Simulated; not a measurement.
## TaN (P-6m2): free strain along a against strain, fitted and tested on a withheld row

System: TaN (P-6m2), 1 N and 1 Ta in the cell. From the study “TaN (P-6m2) under uniaxial strain along c”.

Method: DFT PBEsol, scalar-relativistic, plane waves, PAW; PAW set soft_1. Settings shared by all rows: cutoff 420 eV. Spin-orbit coupling is left out, which can matter for the heavy elements here. The PAW files were made for PBE; the program adapts parts of them to the functional of the run, but their partial waves stay those of PBE, an approximation that was not tested in this session. Only the zone centre was solved, so an instability at another wavevector cannot show here.

Stress is positive in compression; energies are extrapolated to zero smearing, and E0 is that at rest; the edges not held and the atoms are relaxed in each cell; all runs use 18×18×16 k points and Methfessel-Paxton smearing of 0.2 eV.

The table, with one value held back:

```csv
strain (%),free strain along a (%)
-4,0.774
-3,0.570
-2,0.373
-1,0.182
0,0.000
1,-0.175
2,?
3,-0.502
4,-0.653
```

Fit the rows given and predict the free strain along a at strain = 2 %.

**Law.** A free edge answers a strain in proportion at first, so a cubic holds the ratio and its change. In symbols, y = c0 + c1 x + c2 x² + c3 x³, both in %, with free strain along a in %.

**Fit.** Least squares on 8 rows gives c0 = -1.0267e-4, c1 = -0.17894, c2 = 0.0037895 and c3 = 3.4713e-5.

```csv
strain (%),computed,fit,computed − fit
-4,0.774,0.7741,-0.0001
-3,0.570,0.5699,0.0001
-2,0.373,0.3727,0.0003
-1,0.182,0.1826,-0.0006
0,0.000,-0.0001,0.0001
1,-0.175,-0.1752,0.0002
3,-0.502,-0.5019,-0.0001
4,-0.653,-0.6530,0.0000
```

At zero strain the ratio is −c1 = 0.179, the Poisson ratio for this pair of directions.

**Prediction.** At strain = 2 % the law predicts -0.3425 %. The computed value is -0.343 %, within one unit of its last digit of the prediction. The row lies between fitted rows, so this is an interpolation. The miss is of the size of the rounding of the printed values.

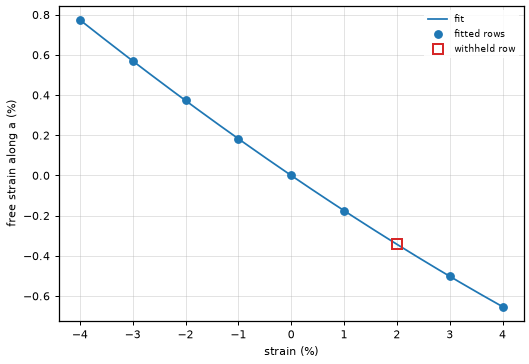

The rows, the fitted law and the withheld row.

Wall times in the study that this comes from, which may hold more runs than are used here (PBEsol, TaN, 2 atoms, cutoff 420 eV), all on 4 threads of Intel Xeon at 2.50GHz (Skylake/Cascade Lake), shared host:

| run | k-mesh | runs | wall time |
| --- | --- | --- | --- |
| cell relaxation | 18×18×14 | 1 | 24 s |
| cell relaxation | 18×18×16 | 9 | 21 s to 4.1 min each |
| DFPT phonons | 18×18×16 | 9 | 53 s to 3 min each |

[Logs are printed without paths, hosts, clocks, repeated set-up lines and the standing remarks that a program may print on its own settings, such as how far it seeks lower states.]

[Hosts, paths, dates, database ids (printed as entryN), source tags and the programs' standing remarks are cut or masked in the printed files.]
